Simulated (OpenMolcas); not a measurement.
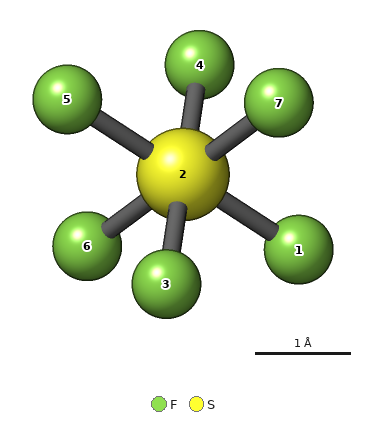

**Figure 1.** The structure as given in the input (ball-and-stick view, seen at a tilt; atoms are numbered from 1 in the order of the input). Bond lengths as drawn: F–S 1.59 Å.

## Energy and gradient calculation, with input and output: SF6 (part 1 of 2)

System: SF6.
Method: B86PBE/ANO-L-VDZP, RKS (OpenMolcas 26.06).

The geometry comes from this level: GFN2-xTB.

Output:
```
--- Start Module: gateway ---

                                              &GATEWAY

                       available to each process: 1.9 GB of memory, 1 thread

++    Symmetry information:
      ---------------------

                    Character Table for C1

                             E
                    a        1  x, y, xy, Rz, z, xz, Ry, yz, Rx, I
--

++    Basis set information:
      ----------------------

      Basis set label: F.ANO-L...3S2P1D.

      Electronic valence basis set:
      ------------------
      Associated Effective Charge   9.000000 au
      Associated Actual Charge      9.000000 au
      Nuclear Model: Point charge

      Shell  nPrim  nBasis  Cartesian Spherical Contaminant
         s      14       3        X
         p       9       2        X
         d       4       1                 X

      Basis set label: S.ANO-L...4S3P1D.

      Electronic valence basis set:
      ------------------
      Associated Effective Charge  16.000000 au
      Associated Actual Charge     16.000000 au
      Nuclear Model: Point charge

      Shell  nPrim  nBasis  Cartesian Spherical Contaminant
         s      17       4        X
         p      12       3        X
         d       5       1                 X

      Basis set label: F.ANO-L...3S2P1D.

      Electronic valence basis set:
      ------------------
      Associated Effective Charge   9.000000 au
      Associated Actual Charge      9.000000 au
      Nuclear Model: Point charge

      Shell  nPrim  nBasis  Cartesian Spherical Contaminant
         s      14       3        X
         p       9       2        X
         d       4       1                 X
--

++    Molecular structure info:
      -------------------------

                    ************************************************
                    **** Cartesian Coordinates / bohr, angstrom ****
                    ************************************************

     Center  Label                x              y              z                     x              y              z
        1      F1              -1.087235      -2.512807       1.240605             -0.575340      -1.329720       0.656500
        2      S2              -0.000038       0.000113       0.000038             -0.000020       0.000060       0.000020
        3      F3               2.236245       0.024264       2.006662              1.183370       0.012840       1.061880
        4      F4              -2.234790      -0.023981      -2.007947             -1.182600      -0.012690      -1.062560
        5      F5               1.085137       2.512807      -1.239415              0.574230       1.329720      -0.655870
        6      F6              -1.687374       1.649769       1.860284             -0.892920       0.873020       0.984420
        7      F7               1.688055      -1.650147      -1.860227              0.893280      -0.873220      -0.984390

                    ***************************************
                    *    InterNuclear Distances / bohr    *
                    ***************************************

               1 F1            2 S2            3 F3            4 F4            5 F5            6 F6
    1 F1       0.000000
    2 S2       3.005956        0.000000
    3 F3       4.250775        3.004678        0.000000
    4 F4       4.250204        3.004447        6.009124        0.000000
    5 F5       6.010532        3.004576        4.249107        4.248276        0.000000
    6 F6       4.251024        3.004827        4.249527        4.250214        4.247327        0.000000
    7 F7       4.249892        3.005595        4.249353        4.249111        4.251952        6.010422

               7 F7
    7 F7       0.000000

                    *******************************************
                    *    InterNuclear Distances / angstrom    *
                    *******************************************

               1 F1            2 S2            3 F3            4 F4            5 F5            6 F6
    1 F1       0.000000
    2 S2       1.590683        0.000000
    3 F3       2.249414        1.590007        0.000000
    4 F4       2.249111        1.589885        3.179892        0.000000
    5 F5       3.180636        1.589953        2.248531        2.248091        0.000000
    6 F6       2.249545        1.590086        2.248753        2.249116        2.247589        0.000000
    7 F7       2.248946        1.590492        2.248661        2.248533        2.250036        3.180578

               7 F7
    7 F7       0.000000
--

            Nuclear Potential Energy            556.67242135 au

--- Stop Module: gateway /rc=_RC_ALL_IS_WELL_ ---

--- Start Module: seward ---

                                              &SEWARD

                       available to each process: 1.9 GB of memory, 1 thread

               SEWARD will generate:
                  Multipole Moment integrals up to order  2
                  Kinetic Energy integrals
                  Nuclear Attraction integrals (point charge)
                  One-Electron Hamiltonian integrals
                  Velocity integrals
                  Orbital angular momentum around ( -0.0000   0.0000   0.0000 )
                  Velocity quadrupole around ( -0.0000   0.0000   0.0000 )
                  Two-Electron Repulsion integrals

                   Integrals are discarded if absolute value <: 1.00E-14
                   Integral cutoff threshold is set to       <: 1.00E-16

            Nuclear Potential Energy            556.67242135 au

      Basis set specifications :
      Symmetry species         a
      Basis functions          102

--- Stop Module: seward /rc=_RC_ALL_IS_WELL_ ---
--- Module seward spent 20 seconds ---

--- Start Module: scf ---

                                                &SCF

                       available to each process: 1.9 GB of memory, 1 thread

 ###############################################################################
 ###     Minimized-density-differences option turned off!                    ###
 ###############################################################################
++    Input section:
      --------------

      Header of the integral files:

      Cartesian coordinates in angstrom:
      -----------------------------------------------------
      No.  Label        X            Y            Z
      -----------------------------------------------------
       1   F1        -0.57534000  -1.32972000   0.65650000
       2   S2        -0.00002000   0.00006000   0.00002000
       3   F3         1.18337000   0.01284000   1.06188000
       4   F4        -1.18260000  -0.01269000  -1.06256000
       5   F5         0.57423000   1.32972000  -0.65587000
       6   F6        -0.89292000   0.87302000   0.98442000
       7   F7         0.89328000  -0.87322000  -0.98439000
      -----------------------------------------------------
      Nuclear repulsion energy =  556.67242135
--

++    Orbital specifications:
      -----------------------

      Symmetry species               1
                                     a
      Frozen orbitals                0
      Occupied orbitals             35
      Secondary orbitals            67
      Deleted orbitals               0
      Total number of orbitals     102
      Number of basis functions    102
--

      Molecular charge                           0.000

      Numerical integration parameters
      --------------------------------
      Radial quadrature type:                         MHL
      Size of radial grid:                            75
      Lebedev angular grid:                           29
      Angular grid pruned with the crowding factor:  3.00E+00
                                 and fading factor:  6.00E+00
      Screening threshold for integral computation:   1.00E-11
      Radial quadrature accuracy:                     1.00E-25
      Maximum batch size:                             128
      AO values are stored on disk
      The same grid will be used for all iterations.

      DFT functional specifications
      -----------------------------
      Using Libxc version: 6.2.2
      Please cite the following reference:
      S. Lehtola, C. Steigemann, M. J.T. Oliveira, and M. A.L. Marques.,  SoftwareX 7, 1–5 (2018) doi:10.1016/j.softx.2017.11.002

      * Becke 86
      * Perdew, Burke & Ernzerhof
        - J. P. Perdew, K. Burke, and M. Ernzerhof.,  Phys. Rev. Lett. 77, 3865 (1996) doi:10.1103/PhysRevLett.77.3865
        - J. P. Perdew, K. Burke, and M. Ernzerhof.,  Phys. Rev. Lett. 78, 1396 (1997) doi:10.1103/PhysRevLett.78.1396

++    Optimization specifications:
      ----------------------------

      SCF Algorithm: Conventional
      D(i)-D(i-1) density differences are used
      Number of density matrices in core                 5
      Maximum number of NDDO SCF iterations            400
      Maximum number of HF SCF iterations              400
      Threshold for SCF energy change             1.00E-09
      Threshold for density matrix                1.00E-04
      Threshold for Fock matrix                   1.50E-04
      Threshold for linear dependence             1.00E-09
      Threshold at which DIIS is turned on        1.50E-01
      Maximum depth in the DIIS procedure                5
      Maximum depth in the BFGS Hessian update          30
      Threshold at which QNR/C2DIIS is turned on  7.50E-02
      Threshold for Norm(delta) (QNR/C2DIIS)      1.00E-03
      All orbitals punched on: SCFORB
--

      Input vectors read from INPORB
      Orbital file label: *Guess orbitals

++ Convergence information
                                   B86PBE     iterations: Energy and convergence statistics

Iter     Tot. B86PBE     One-elec.       Two-elec.     Energy      Max Dij or  Max Fij      DNorm      TNorm      AccCon     Time
         Energy          Energy          Energy        Change      Delta Norm                                                in Sec.
   1  -995.747174330 -2567.125992696  1014.706397016   0.00E+00    8.61E-01*   3.35E-01*    1.21E+01   2.77E+02   None         1.
   2  -991.463915388 -2597.722752207  1049.586415469   4.28E+00*   2.62E-01*   2.02E-01*    9.35E+00   2.83E+02   EDIIS        1.
   3  -997.187448944 -2582.745536514  1028.885666220  -5.72E+00*   4.13E-01*   1.37E-01*    2.73E+00   2.80E+02   EDIIS        1.
   4  -996.947477050 -2576.344415847  1022.724517447   2.40E-01*   8.34E-02*   6.94E-02*    2.47E+00   2.78E+02   EDIIS        1.
   5  -997.323439587 -2577.294663418  1023.298802481  -3.76E-01*   2.79E-02*   2.40E-02*    6.06E-01   2.79E+02   c2DIIS       1.
   6  -997.336594598 -2580.875302856  1026.866286908  -1.32E-02*   5.73E-02*   1.46E-02*    2.91E-01   2.79E+02   QNRc2DIIS    1.
   7  -997.336031074 -2577.248065301  1023.239612876   5.64E-04*   2.96E-02*   1.62E-02*    2.98E-01   2.79E+02   QNRc2DIIS    1.
   8  -997.340001722 -2579.111842497  1025.099419425  -3.97E-03*   2.54E-03*   1.89E-03*    1.49E-01   2.79E+02   QNRc2DIIS    1.
   9  -997.340030768 -2579.131207139  1025.118755021  -2.90E-05*   1.28E-04    5.73E-05     1.32E-02   2.79E+02   QNRc2DIIS    1.
  10  -997.340030823 -2579.127008652  1025.114556479  -5.48E-08*   4.19E-05    2.45E-05     1.02E-03   2.79E+02   QNRc2DIIS    1.
  11  -997.340030831 -2579.126427153  1025.113974971  -8.55E-09*   3.98E-05    1.38E-05     2.49E-04   2.79E+02   QNRc2DIIS    1.
  12  -997.340030835 -2579.125039551  1025.112587366  -3.93E-09*   3.43E-06    1.21E-06     3.44E-04   2.79E+02   QNRc2DIIS    1.
  13  -997.340030835 -2579.125032290  1025.112580105  -2.41E-11    1.72E-06    7.87E-07     1.73E-05   2.79E+02   QNRc2DIIS    1.

       Convergence after  13 Iterations
--

 *****************************************************************************************************************************
 *                                             SCF/KS-DFT Program, Final results                                             *
 *                                                       Final Results                                                       *
 *****************************************************************************************************************************
```

Time and hardware: the OpenMolcas run behind this (7 atoms in its input) needed 2.2 min on one thread of Arm Neoverse V2. Launch command: `pymolcas job.inp > job.log`. The host was shared with other jobs.
